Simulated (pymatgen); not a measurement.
# LiTiFeO₄ seen with X-rays and with neutrons

LiTiFeO₄ (space group Imm2, No. 44); a = 3.886 Å, b = 4.009 Å and c = 9.388 Å (computed by DFT). Both patterns were computed from this one structure by kinematic theory, for Ag Kα radiation (0.5609 Å) and neutrons of 1.5402 Å (nuclear scattering alone). The axis d doesn’t depend on the wavelength, so lines of the same planes stand at the same place.

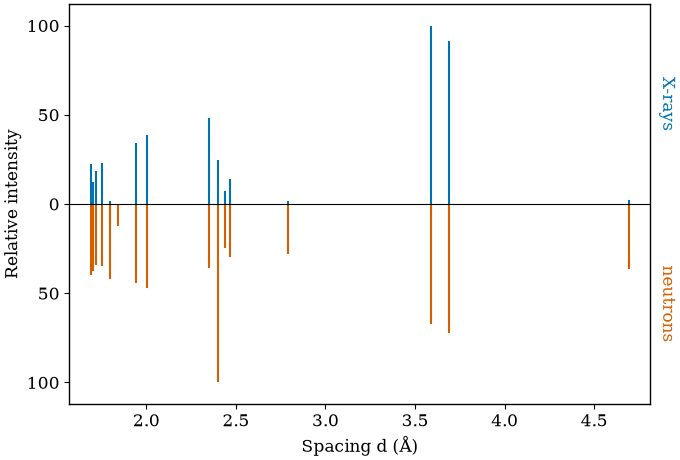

In the range that both cover, (101) (d = 3.591 Å) is the strongest line with X-rays and (112) (d = 2.399 Å) with neutrons. (112) goes from 25 % with X-rays to 100 % with neutrons. (101) goes from 100 % with X-rays to 68 % with neutrons. X-rays scatter from electrons, so Fe with 26 of them outweighs Li with 3, and the atoms' scattering falls off towards small d. Neutrons scatter from nuclei, without such a fall-off, and with scattering lengths that have nothing to do with the number of electrons: 9.4 fm for Fe, −3.4 fm for Ti, 5.8 fm for O and −1.9 fm for Li. The negative sign of Ti and Li means a phase opposite to that of the other nuclei. The X-ray pattern was computed with B factors of 0.8 to 1.5 Å², the neutron pattern with the atoms at rest. Both patterns are scaled to their strongest line in the range shown; lines under about 1 % are missing. Whether LiTiFeO₄ takes this structure at room conditions isn't tested here.

Wall times of the underlying runs (pymatgen, LiTiFeO4), all on 1 thread of Arm Neoverse V1, shared host:

| run | wall time |
| --- | --- |
| X-ray powder pattern | 1.6 s |
| neutron powder pattern | 1.4 s |
